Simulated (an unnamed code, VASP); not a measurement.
# Cross-check of CdSe (Cadmoselite) between VASP and the unnamed code

Wanted: the spread between two codes on one cell, functional and k mesh. Valence electrons are named where the data sets of a main pair hold unlike numbers.

Main program and level: unnamed code; plane waves, with VASP 6.6.1 beside it; band structure at LDA, band structure at PBE and band structure at PBE, spin-orbit coupling.

**1. Set-up**

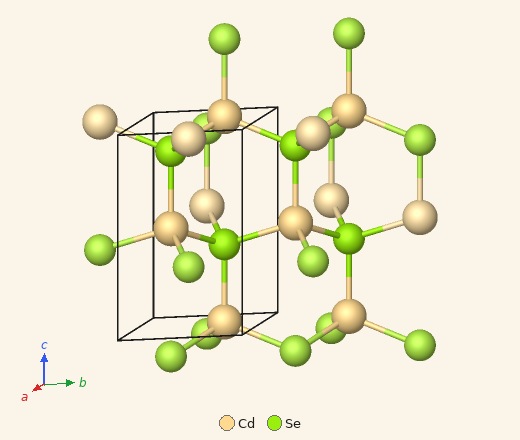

The starting structure, seen slightly off an axis (cadmium orange, selenium green). 1×2×1 cells are drawn. Some periodic images of atoms are drawn too.

Structure file:

```cif
data_structure
_symmetry_space_group_name_H-M 'P6_3mc'
_symmetry_Int_Tables_number 186
_cell_length_a 4.2990
_cell_length_b 4.2990
_cell_length_c 7.0100
_cell_angle_alpha 90.000
_cell_angle_beta 90.000
_cell_angle_gamma 120.000
_cell_volume 112.20
loop_
_atom_site_label
_atom_site_type_symbol
_atom_site_symmetry_multiplicity
_atom_site_Wyckoff_symbol
_atom_site_fract_x
_atom_site_fract_y
_atom_site_fract_z
_atom_site_occupancy
Cd1 Cd 2 b 0.33333 0.66667 0.00000 1
Se1 Se 2 b 0.33333 0.66667 0.37679 1
```

**2. The unnamed code: band structure, LDA**

The unnamed code runs on its default PAW (the set named soft_2) files.

Levels along a path test the potential and the projectors away from the mesh points.

Contents of input.yaml:

```yaml
crystal:
  lattice:
    - [4.299, 0.0, 0.0]
    - [-2.1495, 3.7230432109, 0.0]
    - [0.0, 0.0, 7.01]
  atoms:
    - { symbol: Cd, position: [0.3333333333, 0.6666666667, 0.0] }
    - { symbol: Cd, position: [0.6666666667, 0.3333333333, 0.5] }
    - { symbol: Se, position: [0.3333333333, 0.6666666667, 0.37679] }
    - { symbol: Se, position: [0.6666666667, 0.3333333333, 0.87679] }
hamiltonian:
  xc: lda
  pseudopotentials: { kind: paw }
kpoints:
  mp_grid: { grid: [4, 4, 2] }
  band_path:
    path:
      - [0.0, 0.0, 0.0]
      - [0.13333, 0.0, 0.0]
      - [0.3, 0.0, 0.0]
      - [0.46667, 0.0, 0.0]
      - [0.46667, 0.06667, 0.0]
      - [0.41111, 0.17778, 0.0]
      - [0.35556, 0.28889, 0.0]
      - [0.28889, 0.28889, 0.0]
      - [0.17778, 0.17778, 0.0]
      - [0.06667, 0.06667, 0.0]
      - [0.0, 0.0, 0.03333]
      - [0.0, 0.0, 0.2]
      - [0.0, 0.0, 0.36667]
      - [0.0, 0.0, 0.5]
      - [0.16667, 0.0, 0.5]
      - [0.3, 0.0, 0.5]
      - [0.46667, 0.0, 0.5]
      - [0.46667, 0.06667, 0.5]
      - [0.41111, 0.17778, 0.5]
      - [0.35556, 0.28889, 0.5]
      - [0.28889, 0.28889, 0.5]
      - [0.17778, 0.17778, 0.5]
      - [0.06667, 0.06667, 0.5]
      - [0.5, 0.0, 0.46667]
      - [0.5, 0.0, 0.3]
      - [0.5, 0.0, 0.13333]
      - [0.33333, 0.33333, 0.0]
      - [0.33333, 0.33333, 0.16667]
      - [0.33333, 0.33333, 0.33333]
      - [0.33333, 0.33333, 0.5]
    npoints: 1
scf:
  occupations: { method: gaussian, width: 0.02 }
  n_extra_bands: 8
output:
  forces: true
  stress: true
  eigenvalues: true
```

Command:

```
$ dft run input.yaml --threads 2 --pin off --max-ram 4608MiB --backend cpu --events-out ev --progress --plain --runs-dir out
```

Numbers of over 12 decimals in the logs are rounded to 6 here.

The program printed:

```text
scf.n_extra_bands = 8 over 36 filled bands (N_el = 72.0): the run solves 44 bands
Engine: dft, x86_64-unknown-linux-gnu
Pseudopotentials: kind: paw
Pseudopotential: Cd, paw, valence charge 20, recommended cutoff 420 eV (normal), Cd.paw
Pseudopotential: Se, paw, valence charge 16, recommended cutoff 420 eV (normal), Se.paw
Functional definition: SPW92
  exchange = slater_x
  correlation = pw_c
Crystal: 4 atoms, lattice volume = 112.198 Å³
Basis set: ecut = 420 eV, 2189 PW (Γ)
Bands: 44, of which v1, the nominal top of the filled ones, is band 36 counted from 1 (35 counted from 0)
Symmetry: 12 space group operations
Space group: P63mc (ITA 186), of the structure as read, at distance tolerance 4.8e-5 Å
k-points: 8 of 32
Non-local potential: Cd, projectors of the file, l = 0: 3, l = 1: 2, l = 2: 2, l = 3: 1
Non-local potential: Se, projectors of the file, l = 0: 2, l = 1: 2, l = 2: 3, l = 3: 1
PAW form: soft (Blöchl's): semilocal exchange-correlation on the pseudo side does not see the compensation charge
PAW frozen core: Cd, regenerated for the run's functional, and the local potential with it (the file was generated under x = pbe(κ = 0.804, μ = 0.219515), c = pbe(β = 0.066725))
PAW frozen core: Se, regenerated for the run's functional, and the local potential with it (the file was generated under x = pbe(κ = 0.804, μ = 0.219515), c = pbe(β = 0.066725))
PAW one-centre angular grid: Cd, 590 points (default); XC on 64 Gauss nodes
PAW one-centre angular grid: Se, 590 points (default); XC on 64 Gauss nodes
Initial density: superposition of atomic densities (neutral atoms: chi_scale 0, normalization atom), corrected by the library's trained network
Initial wavefunctions: pseudopotential atomic-orbital guess
Functional: x = slater, c = lda
SCF iter   1: F=—  HF=-27004.396536 eV  |F-HF|=—  |Δ(HF+E_count)|=         —  Δρ=6.83e-3  dr2=3.73e-2  ethr=1.77e-3  ⟨swp⟩=6.4  Hψ=1301  notcnv=0
preconditioner: auto → Resta (q_TF=auto, 2.534 Å⁻¹)  ε∞=4.1  [insulator: Δε(μ)=0.342 eV  Ē_g=11.932 eV  σ=0.020 eV  W_gap=1.00  n_scr=34 (ndim 8)  ℏωp=21.0 eV  f_vac=0.200  D(μ)=0.00/eV (n_scr^D=0)  ε∞_Penn≈4.1]
SCF iter   2: F=—  HF=-27004.386150 eV  |F-HF|=—  |Δ(HF+E_count)|=   1.04e-2  Δρ=2.69e-3  dr2=5.93e-3  ethr=5.18e-5  ⟨swp⟩=2.0  Hψ=586  notcnv=0  defer=22
SCF iter   3: F=—  HF=-27004.384938 eV  |F-HF|=—  |Δ(HF+E_count)|=   1.21e-3  Δρ=9.98e-4  dr2=8.79e-4  ethr=8.24e-6  ⟨swp⟩=1.8  Hψ=370  notcnv=0  defer=22
SCF iter   4: F=—  HF=-27004.384854 eV  |F-HF|=—  |Δ(HF+E_count)|=   8.37e-5  Δρ=1.52e-4  dr2=2.87e-5  ethr=1.22e-6  ⟨swp⟩=2.0  Hψ=360  notcnv=0  defer=22
SCF iter   5: F=—  HF=-27004.384895 eV  |F-HF|=—  |Δ(HF+E_count)|=   4.11e-5  Δρ=4.31e-5  dr2=2.81e-6  ethr=3.99e-8  ⟨swp⟩=2.0  Hψ=554  notcnv=0  defer=22
SCF iter   6: F=—  HF=-27004.384895 eV  |F-HF|=—  |Δ(HF+E_count)|=   5.13e-7  Δρ=1.75e-5  dr2=5.22e-7  ethr=3.90e-9  ⟨swp⟩=2.0  Hψ=554  notcnv=0  defer=22
SCF iter   7: F=-27004.384895 eV  HF=-27004.384895 eV  |F-HF|=2.14e-8  |Δ(HF+E_count)|=   2.46e-7  Δρ=3.98e-6  dr2=2.75e-8  ethr=1.39e-10  ⟨swp⟩=8.1  Hψ=1543  notcnv=0
SCF 1 converged in 7 iterations: F = -27004.384895 eV  dr2 = 2.75e-8
  greatest PAW one-centre occupation: 1.000 electrons in one spin orbital (limit 2), on the Cd atom at site 1 (counted from 0), in its partial waves of l = 0
NSCF: frozen V_eff on 30 k-points
SCF converged after 7 iterations
Free energy (F): -27004.384895 eV
Harris-Foulkes:  -27004.384895 eV  (|F-HF|=2.14e-8)
Internal energy: -27004.384895 eV  (E = F + TS)
E sigma→0 (E₀):  -27004.384895 eV
Fermi energy:    7.407162 eV
--- Per-component energies (eV) ---
  E_band       = -1803.066266
  E_kinetic    = 1248.908884
  E_local      = -12789.967279  (includes V_loc(G=0)·N_el)
  E_nonlocal   = -1096.564596
  E_hartree    = 6064.988106
  E_xc         = -557.795828
  E_vxc        = -639.252293  (∫ρ·V_xc dr)
  E_paw        = -11549.051646  (= ΣΔE_a)
  E_vpaw       = -656.173006  (= ΣTr[D̂ρ^β])
  E_aug_tail   = -0.001198  (compensation charges beyond the density's cutoff)
  E_ewald      = -8330.869200
  E_core_change = 5.967862  (= ΣΔE_core)
  E_smearing   = -0.000000  (= −TS)
  E_closure    = 0.000000  (closes the sum)
  Σ components = -27004.384895   (vs F -27004.384895, Δ=0.00e0)
--- Forces (eV/Å), atoms counted from 1 ---
  atom   1  Cd     0.00000000    -0.00000000     0.04391281
  atom   2  Cd    -0.00000000     0.00000000     0.04391281
  atom   3  Se    -0.00000000    -0.00000000    -0.04390630
  atom   4  Se    -0.00000000     0.00000000    -0.04390630
  max |Σ_I F_I| component: 1.30e-5 eV/Å
--- Stress (GPa, compression-positive) ---
       -1.595033       0.000000       0.000000
        0.000000      -1.595033      -0.000000
       -0.000000       0.000000      -2.027584
  P = ⅓ Tr σ = -1.7392 GPa (-17.392 kbar)
--- Band table (eV; the first three rows and the last of 8) ---
  k-point 0: bands = [... 32 lower, 6.4366, 7.1662, 7.2141, 7.2141, 7.5995, 9.1782, 12.9327, 12.9327, ... 4 higher]
  k-point 1: bands = [... 32 lower, 6.8069, 6.8069, 6.8069, 6.8069, 9.3636, 9.3636, 12.8715, 12.8715, ... 4 higher]
  k-point 2: bands = [... 32 lower, 4.9903, 5.8193, 6.6878, 6.8138, 9.6137, 10.4999, 12.1847, 12.9600, ... 4 higher]
  k-point 7: bands = [... 32 lower, 5.1023, 5.1023, 5.9873, 5.9873, 10.7506, 10.7506, 12.5730, 12.5730, ... 4 higher]
```

It took 3.8 s on 2 threads of AMD EPYC 7B13 (Zen 3), shared host; peak memory 0.44 GiB; 7.2 s of CPU time.

**3. VASP: band structure, LDA**

The same cell, functional (in two slightly different forms), mesh and smearing now go to VASP, with its own data sets.

Lines of VASP's logs that name or quote its potential files are left out.

Contents of INCAR:

```
SYSTEM = CdSe
PREC = Accurate
ENCUT = 400
EDIFF = 1E-06
NELM = 100
ISMEAR = 0
SIGMA = 0.02
LREAL = .FALSE.
ALGO = Normal
GGA = CA
NBANDS = 32
LORBIT = 11
LWAVE = .FALSE.
LCHARG = .FALSE.
KPAR = 4
NCORE = 2
```

Contents of POSCAR:

```
CdSe
1.0
    4.2990000000      0.0000000000      0.0000000000
   -2.1495000000      3.7230432109      0.0000000000
    0.0000000000      0.0000000000      7.0100000000
Cd Se
2 2
Direct
    0.3333333333      0.6666666667      0.0000000000
    0.6666666667      0.3333333333      0.5000000000
    0.3333333333      0.6666666667      0.3767900000
    0.6666666667      0.3333333333      0.8767900000
```

Contents of KPOINTS:

```
Automatic mesh
0
Gamma
4 4 2
0 0 0
```

Contents of KPOINTS_OPT:

```
Line mode
16
Line-mode
Reciprocal
  0.00000000   0.00000000   0.00000000 GAMMA
  0.50000000   0.00000000   0.00000000 M

  0.50000000   0.00000000   0.00000000 M
  0.33333333   0.33333333   0.00000000 K

  0.33333333   0.33333333   0.00000000 K
  0.00000000   0.00000000   0.00000000 GAMMA

  0.00000000   0.00000000   0.00000000 GAMMA
  0.00000000   0.00000000   0.50000000 A

  0.00000000   0.00000000   0.50000000 A
  0.50000000   0.00000000   0.50000000 L

  0.50000000   0.00000000   0.50000000 L
  0.33333333   0.33333333   0.50000000 H

  0.33333333   0.33333333   0.50000000 H
  0.00000000   0.00000000   0.50000000 A

  0.50000000   0.00000000   0.50000000 L
  0.50000000   0.00000000   0.00000000 M

  0.33333333   0.33333333   0.00000000 K
  0.33333333   0.33333333   0.50000000 H
```

The projector-augmented-wave data sets are Cd and Se (PBE family, release 64).

Command:

```
$ mpirun -np 8 vasp_std
```

The program printed:

```text
[banner, memory and clock lines left out]
running    8 mpi-ranks, on    1 nodes
 distrk:  each k-point on    2 cores,    4 groups
 distr:  one band on    2 cores,    1 groups

 POSCAR found type information on POSCAR CdSe
 POSCAR found :  2 types and       4 ions
|                                                                             |
|               ----> ADVICE to this user running VASP <----                  |
|                                                                             |
|     You enforced a specific xc type in the INCAR file but a different       |
|     [... a line on the potential file left out ...]
|     I HOPE YOU KNOW WHAT YOU ARE DOING!                                     |
|                                                                             |

 LDA part: xc-table for (Slater(with rela. corr.)+CA(PZ))
 , standard interpolation
 POSCAR, INCAR and KPOINTS ok, starting setup
 FFT: planning ... GRIDC
 FFT: planning ... GRID_SOFT
 FFT: planning ... GRID
 WAVECAR not read
 entering main loop
       N       E                     dE             d eps       ncg     rms          rms(c)
DAV:   1     0.204787707570E+03    0.20479E+03   -0.14511E+04   512   0.827E+02
DAV:   2    -0.450423592990E+01   -0.20929E+03   -0.20056E+03   600   0.241E+02
DAV:   3    -0.143630270181E+02   -0.98588E+01   -0.98112E+01   616   0.540E+01
DAV:   4    -0.144178445864E+02   -0.54818E-01   -0.54814E-01   560   0.393E+00
DAV:   5    -0.144181685099E+02   -0.32392E-03   -0.32392E-03   624   0.272E-01    0.805E+00
DAV:   6    -0.135755510200E+02    0.84262E+00   -0.12200E+00   664   0.115E+01    0.654E+00
DAV:   7    -0.135344058866E+02    0.41145E-01   -0.40426E-01   616   0.289E+00    0.308E+00
DAV:   8    -0.135279397677E+02    0.64661E-02   -0.39352E-02   576   0.173E+00    0.318E-01
DAV:   9    -0.135268859526E+02    0.10538E-02   -0.51534E-03   592   0.764E-01    0.824E-02
DAV:  10    -0.135268200687E+02    0.65884E-04   -0.38291E-04   576   0.178E-01    0.460E-02
DAV:  11    -0.135268480777E+02   -0.28009E-04   -0.12759E-04   584   0.724E-02    0.249E-02
DAV:  12    -0.135268354794E+02    0.12598E-04   -0.24761E-05   584   0.461E-02    0.114E-02
DAV:  13    -0.135268356005E+02   -0.12114E-06   -0.34812E-06   576   0.730E-03
   1 F= -.13526836E+02 E0= -.13526836E+02  d E =-.152693E-11
 Start KPOINTS_OPT (optional k-point list driver)
k-point batch [1-8\144]
       N       E                     dE             ncg
DAV:   1     0.205365607131E+03   -0.89274E+03      512
DAV:   2    -0.148339902508E+04   -0.16888E+04      600
DAV:   3    -0.156319735016E+04   -0.79798E+02      592
DAV:   4    -0.156367238019E+04   -0.47503E+00      544
DAV:   5    -0.156367533807E+04   -0.29579E-02      608
DAV:   6    -0.156367537747E+04   -0.39393E-04      560
DAV:   7    -0.156367537823E+04   -0.76623E-06      536
[...]
k-point batch [137-144\144]
       N       E                     dE             ncg
DAV:   1     0.747841313797E+02   -0.82156E+04      512
DAV:   2    -0.158552312915E+04   -0.16603E+04      600
DAV:   3    -0.166055966445E+04   -0.75037E+02      608
DAV:   4    -0.166094271302E+04   -0.38305E+00      592
DAV:   5    -0.166094500032E+04   -0.22873E-02      632
DAV:   6    -0.166094502794E+04   -0.27622E-04      544
DAV:   7    -0.166094502837E+04   -0.43388E-06      560
```

Parts of OUTCAR (step 3):

```text
ion  position               nearest neighbor table
   1  0.333  0.667  0.000-   4 2.63   4 2.63   4 2.63   3 2.64
   2  0.667  0.333  0.500-   3 2.63   3 2.63   3 2.63   4 2.64
   3  0.333  0.667  0.377-   2 2.63   2 2.63   2 2.63   1 2.64
   4  0.667  0.333  0.877-   1 2.63   1 2.63   1 2.63   2 2.64

  LATTYP: Found a hexagonal cell.
 ALAT       =     4.2990000000
 C/A-ratio  =     1.6306117702

 Subroutine GETGRP returns: Found 12 space group operations
 (whereof  6 operations were pure point group operations)

The static configuration has the point symmetry C_3v.
 The point group associated with its full space group is C_6v.

 Found      8 irreducible k-points:

   k-points           NKPTS =      8   k-points in BZ     NKDIM =      8   number of bands    NBANDS=     32

   dimension x,y,z NGX =    28 NGY =   28 NGZ =   48
   dimension x,y,z NGXF=    56 NGYF=   56 NGZF=   96

   ENCUT  =  400.0 eV  29.40 Ry    5.42 a.u.   7.01  7.01 11.43*2*pi/ulx,y,z

   NELECT =      36.0000    total number of electrons

 k-points in reciprocal lattice and weights: Automatic mesh
   0.00000000  0.00000000  0.00000000       0.031
   0.25000000  0.00000000  0.00000000       0.188
   0.50000000  0.00000000  0.00000000       0.094
   0.25000000  0.25000000  0.00000000       0.188
   0.00000000  0.00000000  0.50000000       0.031
   0.25000000  0.00000000  0.50000000       0.188
   0.50000000  0.00000000  0.50000000       0.094
   0.25000000  0.25000000  0.50000000       0.188

 average (electrostatic) potential at core
       1 -39.9499       2 -39.9499       3 -56.3732       4 -56.3732

 E-fermi :   0.7782

 k-point     1 :       0.0000    0.0000    0.0000
  band No.  band energies     occupation
    ...
     14      -0.0954      2.00000
     15      -0.0954      2.00000
     16       0.6415      2.00000
     17       0.6889      2.00000
     18       0.6889      2.00000
     19       1.1022      0.00000
     20       2.6608      0.00000
     21       6.3790      0.00000
     22       6.3790      0.00000
     23       6.6709      0.00000
    ...

 k-point     2 :       0.2500    0.0000    0.0000
  band No.  band energies     occupation
    ...
     14      -1.9171      2.00000
     15      -1.5402      2.00000
     16      -0.7176      2.00000
     17       0.1581      2.00000
     18       0.2850      2.00000
     19       3.1088      0.00000
     20       3.9744      0.00000
     21       5.6603      0.00000
     22       6.4223      0.00000
     23       6.9879      0.00000
    ...

 k-point     3 :       0.5000    0.0000    0.0000
  band No.  band energies     occupation
    ...
     14      -3.0768      2.00000
     15      -2.0472      2.00000
     16      -1.2249      2.00000
     17      -0.6924      2.00000
     18      -0.1000      2.00000
     19       3.7252      0.00000
     20       3.8126      0.00000
     21       5.2809      0.00000
     22       6.6709      0.00000
     23       7.0187      0.00000
    ...

  Total       -0.9973166     -0.9973166     -1.3138668      0.0000000      0.0000000      0.0000000
  in kB      -14.2416422    -14.2416422    -18.7619671      0.0000000      0.0000000      0.0000000
  external PRESSURE =     -15.7484172 kB  Pullay stress =       0.0000000 kB

  energy-cutoff  :      400.00
  volume of cell :      112.20
      direct lattice vectors                 reciprocal lattice vectors
     4.299000000  0.000000000  0.000000000     0.232612235  0.134298737  0.000000000
    -2.149500000  3.723043211  0.000000000     0.000000000  0.268597473  0.000000000
     0.000000000  0.000000000  7.010000000     0.000000000  0.000000000  0.142653352

 POSITION                                       TOTAL-FORCE (eV/Angst)
 -----------------------------------------------------------------------------------
     -0.00000      2.48203      0.00000        -0.000000     -0.000000      0.047066
      2.14950      1.24101      3.50500        -0.000000      0.000000      0.047066
     -0.00000      2.48203      2.64130         0.000000      0.000000     -0.047066
      2.14950      1.24101      6.14630         0.000000      0.000000     -0.047066
 -----------------------------------------------------------------------------------
    total drift:                               -0.000000      0.000000     -0.000293

  FREE ENERGIE OF THE ION-ELECTRON SYSTEM (eV)
  ---------------------------------------------------
  free  energy   TOTEN  =       -13.5268356005 eV

  energy  without entropy=      -13.5268356005  energy(sigma->0) =      -13.52683560

 total charge
# of ion       s       p       d       tot
------------------------------------------
    1        0.452   0.324   9.549  10.324
    2        0.452   0.324   9.549  10.324
    3        1.447   2.376   0.023   3.846
    4        1.447   2.376   0.023   3.846
--------------------------------------------------
tot          3.799   5.399  19.143  28.341

[... 3 further parts left out ...]
```

Spin-orbit coupling is off here; it would split degenerate levels, and it lifts a valence top of Se p states by about 0.1 eV. The PAW data sets were made with PBE, though LDA sets exist; pressures can shift by 1 GPa and more with it.

**4. Differences**

Known differences besides the potentials themselves: the two LDA forms differ slightly; the data sets hold 72 valence electrons in the unnamed code (on its default PAW (the set named soft_2) files) and 36 in VASP; the cutoff is 420 eV in the unnamed code and 400 eV in VASP; the unnamed code makes its cores anew for this functional, VASP keeps those of its PBE data sets; VASP's log shows a relativistic correction to its local exchange, the unnamed code's none. Total energies have different zeros and are not compared.

Both answers:

| quantity | unnamed code | VASP | difference |
| --- | --- | --- | --- |
| pressure (GPa) | -1.74 | -1.57 | -0.16 |
| gap over the path points (eV) | 0.385 | 0.413 | -0.028 |

Forces (eV/Å; atoms numbered as in POSCAR):

| atom | unnamed code x, y, z | VASP x, y, z |
| --- | --- | --- |
| Cd1 | 0.000, 0.000, 0.044 | 0.000, 0.000, 0.047 |
| Cd2 | 0.000, 0.000, 0.044 | 0.000, 0.000, 0.047 |
| Se3 | 0.000, 0.000, -0.044 | 0.000, 0.000, -0.047 |
| Se4 | 0.000, 0.000, -0.044 | 0.000, 0.000, -0.047 |

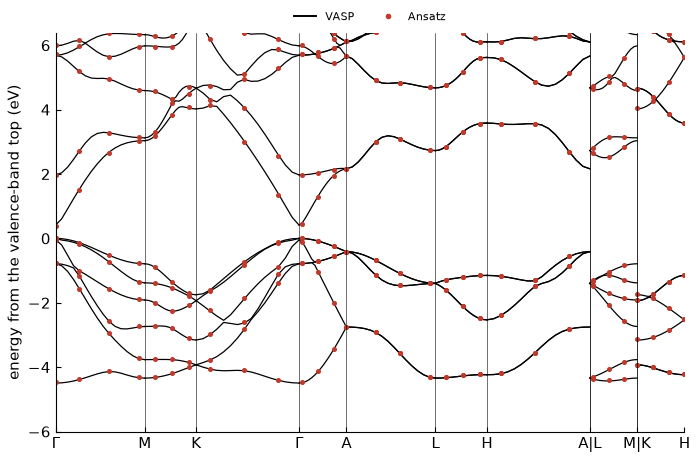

Bands from VASP (lines) and levels from the unnamed code (dots). Dots without a line are higher empty bands that the VASP plot leaves out.

Levels at points of the path, from each program's valence-band top (eV; 4 filled, then empty):

| k (reciprocal lattice) | unnamed code | VASP |
| --- | --- | --- |
| 0.000 0.000 0.000 | -0.78 -0.05 0.00 0.00 0.39 1.96 5.72 | -0.78 -0.05 0.00 0.00 0.41 1.97 5.69 |
| 0.133 0.000 0.000 | -1.18 -1.00 -0.18 -0.13 1.51 2.71 5.20 | -1.18 -1.01 -0.18 -0.13 1.53 2.72 5.18 |
| 0.300 0.000 0.000 | -2.57 -1.56 -0.73 -0.52 2.66 3.29 4.95 | -2.58 -1.57 -0.73 -0.53 2.68 3.28 4.95 |
| 0.467 0.000 0.000 | -2.73 -1.89 -1.34 -0.77 3.02 3.14 4.62 | -2.75 -1.90 -1.35 -0.78 3.03 3.13 4.61 |
| 0.467 0.067 0.000 | -2.71 -1.99 -1.39 -0.89 3.17 3.32 4.57 | -2.73 -2.01 -1.40 -0.90 3.19 3.31 4.55 |
| 0.411 0.178 0.000 | -2.78 -2.24 -1.53 -1.35 3.83 4.19 4.34 | -2.80 -2.26 -1.54 -1.36 3.85 4.19 4.32 |
| 0.356 0.289 0.000 | -3.09 -2.06 -1.78 -1.70 4.07 4.49 4.71 | -3.12 -2.07 -1.80 -1.71 4.04 4.52 4.74 |
| 0.289 0.289 0.000 | -2.98 -2.24 -1.62 -1.59 4.15 4.30 4.75 | -3.00 -2.25 -1.64 -1.61 4.12 4.32 4.77 |
| 0.178 0.178 0.000 | -2.61 -1.87 -0.82 -0.72 3.00 4.05 4.95 | -2.63 -1.88 -0.82 -0.73 3.02 4.06 4.94 |
| 0.067 0.067 0.000 | -1.10 -0.87 -0.14 -0.12 1.36 2.58 5.29 | -1.10 -0.88 -0.15 -0.12 1.38 2.58 5.27 |

The forces differ by 1.8 meV/Å r.m.s., which is 6.7 % of the r.m.s. force of 0.027 eV/Å (both taken over all components). Among the levels compared at these points, filled levels agree within 23 meV and empty ones within 29 meV.

**5. Further runs**

Further runs change the set-up of one program: the unnamed code's method, potentials or start, or VASP's data sets, cutoff or form of LDA. The table gives the unnamed code less VASP for each quantity, since a change that brings one quantity closer may part another.

| run | r.m.s. force difference (meV/Å) | pressure (GPa) | gap over the path points (eV) |
| --- | --- | --- | --- |
| as above | 1.8 | -0.16 | -0.028 |
| unnamed code's all-electron LAPW method | 1.8 | -0.15 | -0.029 |

The further unnamed-code run took 24 s on 2 threads of AMD EPYC 7B13 (Zen 3), shared host.

[end of part 1 of 3]

[Lines on the potential files, build, host, timing and source positions are cut from VASP's logs without a mark.]

[Logs are printed without paths, hosts, clocks, repeated set-up lines and the standing remarks that a program may print on its own settings, such as how far it seeks lower states.]

[Hosts, paths, dates, database ids (printed as entryN), source tags and the programs' standing remarks are cut or masked in the printed files.]
